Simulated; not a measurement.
# How the valence spectrum of 1T-SnS₂ monolayer changes with photon energy

1T-SnS₂ monolayer, a = 3.676 Å in the plane. An LDA calculation by the program (a plane-wave cutoff of 420 eV and 12 × 12 × 1 k-points). Each shell's density of states is weighted with its atomic cross section and its angular factor (linearly polarised light, analyser at 0°) and broadened (Gaussian of 0.6 eV, Lorentzian of 0.05 eV growing by 0.03 eV per eV of depth). Atoms further below the surface count less.

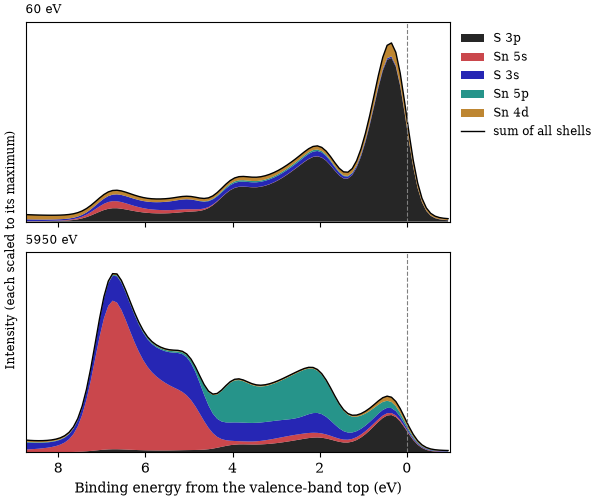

At 60 eV the plotted intensity is mostly S 3p (77 %). At 5950 eV the plotted intensity is a mix of Sn 5s (42 %), S 3s (23 %) and Sn 5p (21 %). The share of Sn 5s grows the most on going to the higher photon energy. Between 60 and 5950 eV the cross section per electron falls by a factor of 73000 for S 3p and of 1100 for Sn 5s. Other strong lines lie outside the plot: S 3s at 11.1 eV and Sn 4d at 20.7 eV. Measured levels of such inner shells lie deeper. Spin–orbit coupling, left out here, splits the Sn 4d line.

Kohn–Sham levels stand in for ionisation energies here, which is an approximation. Spin–orbit coupling is left out; with Sn it would split and shift some states.

Measured cost: 2.5 s on 8 threads of Intel Xeon at 2.60GHz (Ice Lake), shared host (SCF, states at listed k-points, fields at the nuclei and DOS, LDA, SnS2, 3 atoms, k-mesh 12×12×1, cutoff 420 eV).
